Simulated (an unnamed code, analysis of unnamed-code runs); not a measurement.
# Na2WO4 (hole on O): energy with the carrier kept on the first site against fraction of the hop, fitted and tested on a withheld row

System: Na2WO4 (hole on O), 16 Na, 8 W and 32 O in the cell. Cell as run: a = 9.109, b = 9.109, c = 9.109 Å, angles 90.0, 90.0, 90.0°, 56 atoms. From the study “Can an added hole hop between O atoms in Na2WO4 (Fd-3m)?”.

Method: energies of the points on the straight line between the two relaxed structures, PBEsol+U (O p 7.0 eV); PAW set soft_1 (analysis of the unnamed code runs 0.2.0). Settings shared by all rows: cutoff 420 eV, 1×1×1 k-mesh, smearing width 0.01 eV. The cell carries charge +1 in a uniform background. A straight line need not be the lowest path, so the true barrier at this U can be lower, or higher if the ends can still break their symmetry; the top can also fall between the computed points, which would raise it. Limits: sampling at the zone centre alone can move energies of charged and open-shell states by tenths of an eV or more in cells of this size; gap and trapping depend on the U chosen (O p 7.0 eV); spin–orbit coupling, which can matter with heavy atoms, is left out.

Atoms on the straight line between the two relaxed structures; the second site's minimum lies at 0.000 eV.

Computed values, one withheld:

| fraction of the hop | energy with the carrier kept on the first site (eV) |
| --- | --- |
| 0 | 0.0000 |
| 0.125 | ? |
| 0.25 | 0.1051 |
| 0.375 | 0.2344 |
| 0.5 | 0.4126 |
| 0.625 | 0.6366 |

What energy with the carrier kept on the first site should the row at fraction of the hop = 0.125 hold? Fit a suitable law to the other rows.

**Law.** A carrier kept on its first site sees a nearly harmonic surface as the atoms move towards the structure of the second site, so its energy rises as λ x² from the minimum, with a cubic term for anharmonicity. In symbols, E = c2 x² + c3 x³, with energy with the carrier kept on the first site in eV.

**Fit.** Least squares on 4 rows gives c2 = 1.72424 and c3 = -0.150686.

| fraction of the hop | computed | fit | computed − fit |
| --- | --- | --- | --- |
| 0.25 | 0.1051 | 0.10541 | -0.00031 |
| 0.375 | 0.2344 | 0.23452 | -0.00012 |
| 0.5 | 0.4126 | 0.41222 | 0.00038 |
| 0.625 | 0.6366 | 0.63674 | -0.00014 |

Carried on to x = 1 the fit gives c2 + c3 = 1.57 eV, an estimate of the reorganisation energy beyond the rows computed; at x = 1/2 it gives 0.412 eV.

**Prediction.** At fraction of the hop = 0.125 the law predicts 0.02665 eV. The computed value is 0.0263 eV, 0.00035 below the prediction. The row lies between zero, where the law vanishes, and the first fitted row, so this is an interpolation. The miss is 1.3 times the rms residual of the fit, 0.00026.

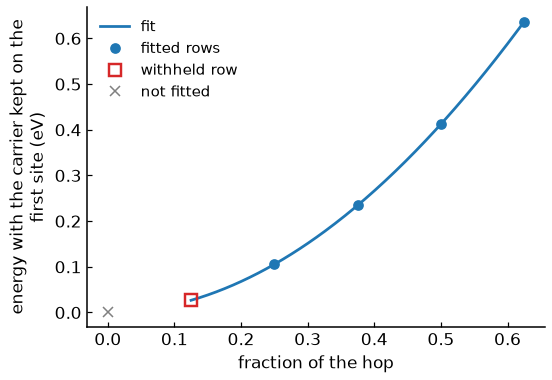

The rows, the fitted law and the withheld row.

Measured cost of this study's runs, whether or not they are used above (unnamed code, Na2WO4, 56 atoms, k-mesh 1×1×1, cutoff 420 eV), all on 8 threads of Arm Neoverse V2, shared host:

| run | level | charge | runs | wall time |
| --- | --- | --- | --- | --- |
| relaxation of atoms | PBEsol+U | 0 | 1 | 10 s |
| relaxation of atoms | PBEsol+U, spin-polarised | +1 | 2 | 43 to 45 s each |
| SCF, from a saved state | PBEsol+U, spin-polarised | +1 | 10 | 16 to 37 s each |
| SCF | PBEsol+U, spin-polarised | +1 | 1 | 55 s |

Each time is that of one step. Some steps read the files of earlier runs, which need not all be listed here.

[Hosts, paths, dates, database ids (printed as entryN), source tags and the programs' standing remarks are cut or masked in the printed files.]
